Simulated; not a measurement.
# AlN: band gap against volume

AlN in the hexagonal space group P6₃mc, a = 3.128 Å and c = 5.014 Å. The volume was set and the cell shape and atoms relaxed; bands by Quantum ESPRESSO with PBE. The gap is that between the band edges, searched over the whole zone.

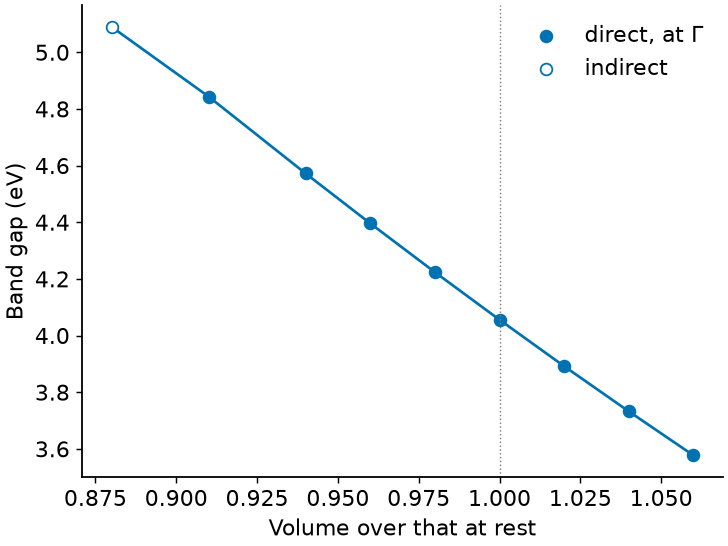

Around the cell at rest the gap narrows as the crystal expands: dE_g/d(ln V) is −8.3 eV, or 43 meV/GPa. Between V/V₀ = 0.88 and 0.91 the gap changes from indirect to direct, because the valleys move at different rates. PBE as a rule gives gaps that are too small; their change with strain is more reliable.

Unless a measurement is named, the values are calculated.

Wall times in the study that this comes from, which may hold more runs than are used here (Quantum ESPRESSO's pw.x, PBE, AlN, 4 atoms, cutoff 84 Ry), all on 4 MPI ranks of Arm Neoverse V1, shared host:

| run | k-mesh | dense mesh | runs | wall time |
| --- | --- | --- | --- | --- |
| SCF | 6×6×4 | – | 2 | 6.3 to 9.1 s each |
| cell relaxation | 6×6×4 | – | 10 | 17 to 34 s each |
| states at fixed density | 18×18×8 | 18×18×8 | 7 | 34 to 37 s each |
| bands at fixed density | – | – | 22 | 3.9 to 41 s each |
| states at fixed density | 18×18×10 | 18×18×10 | 2 | 39 to 40 s each |

Each time is that of one step. Some steps read the files of earlier runs, which need not all be listed here.

[This study's Quantum ESPRESSO runs used version 7.5.]
